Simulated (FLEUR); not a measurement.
# Si: 5 runs along one coordinate

System: Si (Fd-3m, 2 atoms in the cell).
Method: Kohn-Sham DFT of a periodic cell, PBE, all-electron, no spin polarisation (FLEUR MaX-R8.1 (later development tree)).

The 5 runs differ only in the geometry, by an even scaling of the cell at fixed fractional positions. The structure derives from a Materials Project entry.

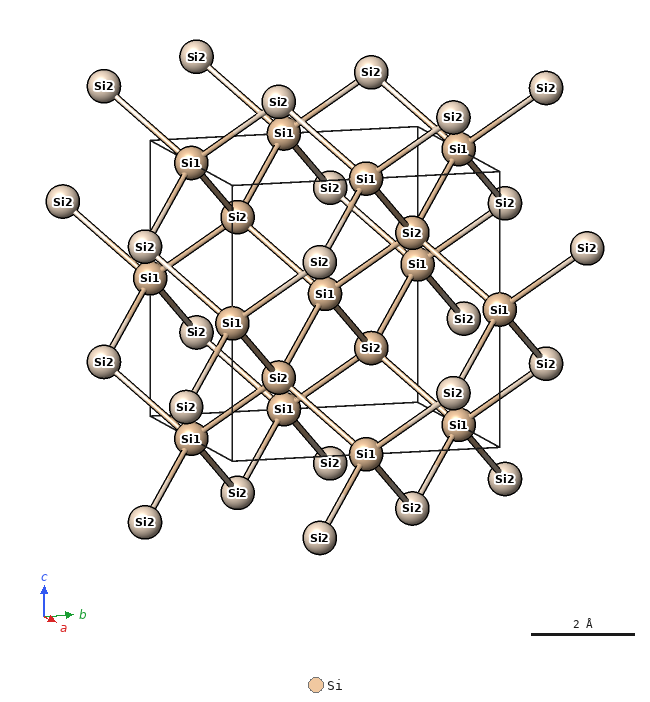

Figure 1. The structure of run 3 (ball-and-stick view of the cell 4 times as large as that of the calculation, set on its symmetry axes, seen slightly off an axis; neighbours outside the cell are drawn fainter; atoms are numbered from 1 in the order of the input).

**Input of run 3**
```
<?xml version="1.0" encoding="UTF-8" standalone="no"?>
<fleurInput fleurInputVersion="0.39">
   <comment>
      Si                                                                                                  
   </comment>
   <calculationSetup>
      <cutoffs Kmax="3.5" Gmax="17.5" GmaxXC="17.5" numbands="0"/>
      <scfLoop itmax="60" minDistance="0.00001" maxIterBroyd="15" imix="Anderson" alpha="0.05" precondParam="0.0" spinf="2.0" sdNocoIR="T"/>
      <coreElectrons ctail="T" frcor="F" kcrel="0" coretail_lmax="0"/>
      <xcFunctional name="pbe" relativisticCorrections="F"/>
      <magnetism jspins="1"/>
      <soc l_soc="F" theta="0.0" phi="0.0" spav="F"/>
      <expertModes spex="0" secvar="F"/>
      <geometryOptimization l_f="F" forcealpha="1.0" forcemix="BFGS" epsdisp="0.00001" epsforce="0.00001"/>
      <ldaU l_linMix="F" mixParam="0.05" spinf="1.0"/>
   </calculationSetup>
   <cell>
      <bzIntegration valenceElectrons="24.0" mode="hist" fermiSmearingEnergy="0.00183747">
         <kPointListSelection listName="default-1"/>
         <!-- k-points included here -->
         <xi:include xmlns:xi="http://www.w3.org/2001/XInclude" href="kpts.xml"> </xi:include>
      </bzIntegration>
      <!-- symmetry operations included here -->
      <xi:include xmlns:xi="http://www.w3.org/2001/XInclude" href="sym.xml"> </xi:include>
      <bulkLattice scale="1.0000000000">
         <bravaisMatrix>
            <row-1>    0.0000000000000000     5.1435532944025564     5.1435532944025564</row-1>
            <row-2>    5.1435532944025564     0.0000000000000000     5.1435532944025564</row-2>
            <row-3>    5.1435532944025564     5.1435532944025564     0.0000000000000000</row-3>
         </bravaisMatrix>
      </bulkLattice>
   </cell>
   <atomSpecies>
      <species name="Silicon (Si)" element="Si" atomicNumber="14">
         <mtSphere radius="2.0" gridPoints="681" logIncrement="0.017"/>
         <atomicCutoffs lmax="7" lnonsphr="5"/>
         <electronConfig flipSpins="F">
            <coreConfig>(1s1/2)</coreConfig>
            <valenceConfig>(2s1/2) (2p1/2) (2p3/2) (3s1/2) (3p1/2) (3p3/2)</valenceConfig>
            <stateOccupation state="(3p1/2)" spinUp="0.333333" spinDown="0.333333"/>
            <stateOccupation state="(3p3/2)" spinUp="0.666667" spinDown="0.666667"/>
         </electronConfig>
         <energyParameters s="3" p="3" d="3" f="4"/>
         <lo type="SCLO" l="0" n="2" eDeriv="0"/>
         <lo type="SCLO" l="1" n="2" eDeriv="0"/>
         <lo type="SCLO" l="2" n="3" eDeriv="2"/>
         <lo type="SCLO" l="3" n="4" eDeriv="2"/>
      </species>
   </atomSpecies>
   <atomGroups>
      <atomGroup species="Silicon (Si)">
         <relPos label="                   1">3.000/8.000 3.000/8.000 3.000/8.000</relPos>
         <relPos label="                   2">-3.000/8.000 -3.000/8.000 -3.000/8.000</relPos>
         <force calculate="T" relaxXYZ="TTT"/>
      </atomGroup>
   </atomGroups>
   <output dos="F" band="F" slice="F">
      <checks vchk="F" cdinf="F"/>
      <bandDOS minEnergy="-.5*Htr" maxEnergy="0.5*Htr" sigma="0.015" storeEVData="T"/>
      <vacuumDOS vacdos="F" integ="F" star="F" nstars="0" locx1="0.0" locy1="0.0" locx2="0.0" locy2="0.0" nstm="0" tworkf="0.0"/>
      <unfoldingBand unfoldBand="F" supercellX="1" supercellY="1" supercellZ="1"/>
      <plotting iplot="0" polar="F">
         <plot TwoD="T" vec1="  1.0  0.0  0.0" vec2="  0.0  1.0  0.0" vec3="  0.0  0.0  1.0" zero="  0.0  0.0  0.0" file="plot"/>
      </plotting>
      <chargeDensitySlicing numkpt="0" minEigenval="0.0" maxEigenval="0.0" nnne="0" pallst="F"/>
      <specialOutput eonly="F"/>
      <moessbauerParams electricFieldGradient="T" isomerShift="T" coreHyperfine="T" valenceHyperfine="T"/>
      <magneticCircularDichroism mcd="F" energyLo="-10.0" energyUp="0.0"/>
   </output>
  <!-- We include the file relax.xml here to enable relaxations (see documentation) -->
  <xi:include xmlns:xi="http://www.w3.org/2001/XInclude" href="relax.xml"> <xi:fallback/> </xi:include>
</fleurInput>
```

Command:
```bash
inpgen -f crystal.txt -profile veryFastHighL; fleur_MPI
```

Lattice vectors (Å) and fractional positions of run 3:
```
   0.000000    2.721851    2.721851
   2.721851    0.000000    2.721851
   2.721851    2.721851    0.000000
Si  0.500000  0.500000  0.500000
Si  0.750000  0.750000  0.750000
```

Run 4 has the same physical settings and fractional positions; its lattice vectors (Å) are:
```
   0.000000    2.757669    2.757669
   2.757669    0.000000    2.757669
   2.757669    2.757669    0.000000
```

**Results, with one run withheld**

| run | volume per atom (Å³) | free energy per atom, from the lowest run given (meV) | gap on the mesh (eV) |
| --- | --- | --- | --- |
| 1 | 18.955 | 34.35 | 0.52 |
| 2 | 19.358 | 17.19 | 0.56 |
| 3 | 20.165 | 0.00 | 0.63 |
| 4 | 20.971 | ? | ? |
| 5 | 21.375 | 9.77 | 0.72 |

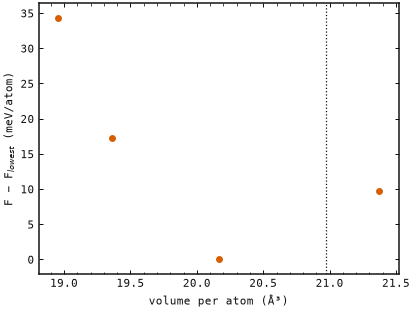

Figure 2. Free energy per atom of the runs given; the dotted line marks run 4.

Estimate the energy of run 4 from the others.

A quadratic polynomial in V^(−2/3) (the Birch–Murnaghan form), fitted to the 4 runs given, misses them by at most 0.02 meV per atom. With x = V^(−2/3) − 0.13605 Å⁻², it reads F = 2.8575 + 3443.8 x + 7.3319e+05 x² (meV per atom). At run 4 it gives 2.37 meV per atom, and the run itself gives 2.42. The fit has its minimum at 20.455 Å³ per atom, where V d²F/dV² gives 91.3 GPa: the bulk modulus at this level, since symmetry fixes the shape and the positions. The gap on the mesh goes, without turning, from 0.52 eV in run 1 to 0.72 eV in run 5; run 4 has 0.69 eV. These are gaps of this functional on this mesh, which can miss the band edges; they aren't the measured gap.

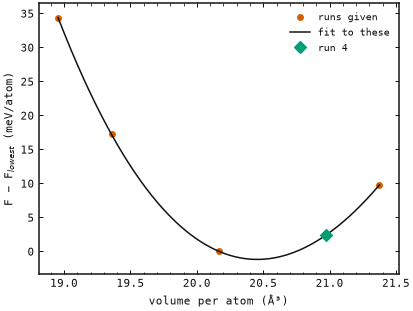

Figure 3. The fit and the withheld run.

**Output (run 4)**
```
Welcome to FLEUR        (www.flapw.de)
      MaX-Release 8.1          (www.max-centre.eu)

 ========== k-point set info ==========
 Selected k-point list: default-1
 k-point list type: mesh
 8 x 8 x 8
 Number of k points: 29

 ------------Calculation Setup---------------------------
 Number of MPI-tasks      :            1
 Number of PE/node        :            1
 Number of OMP-threads    :            1
 Most efficient MPI parallelization for:
           1          29
 Additional eigenvalue parallelization possible
 Number of basis functions:          267
 Approximate size of matrices (H+S) per k-point:         0.001 GB
 --------------------------------------------------------

 Iteration:     1   Distance:       7.39260779 me/bohr^3

 Iteration:     2   Distance:       6.98150299 me/bohr^3

 Iteration:     3   Distance:       0.86474632 me/bohr^3

 Iteration:     4   Distance:       0.42359820 me/bohr^3

 Iteration:     5   Distance:       0.19015313 me/bohr^3

 Iteration:     6   Distance:       0.01436779 me/bohr^3

 Iteration:     7   Distance:       0.01428377 me/bohr^3

 Iteration:     8   Distance:       0.00168348 me/bohr^3

 Iteration:     9   Distance:       0.00178653 me/bohr^3

 Iteration:    10   Distance:       0.00013969 me/bohr^3

 Iteration:    11   Distance:       0.00001103 me/bohr^3

 Iteration:    12   Distance:       0.00000795 me/bohr^3

 ********************************************************************
 Run finished successfully
 Stop message:
   all done
 ********************************************************************
```

Time and hardware: 5 timed runs behind this (PBE equation of state; inputs of 2 atoms) needed 9.8 to 12 s of wall time each (median 12 s), on one thread of Arm Neoverse V1. The hosts were shared, so the times are rough.
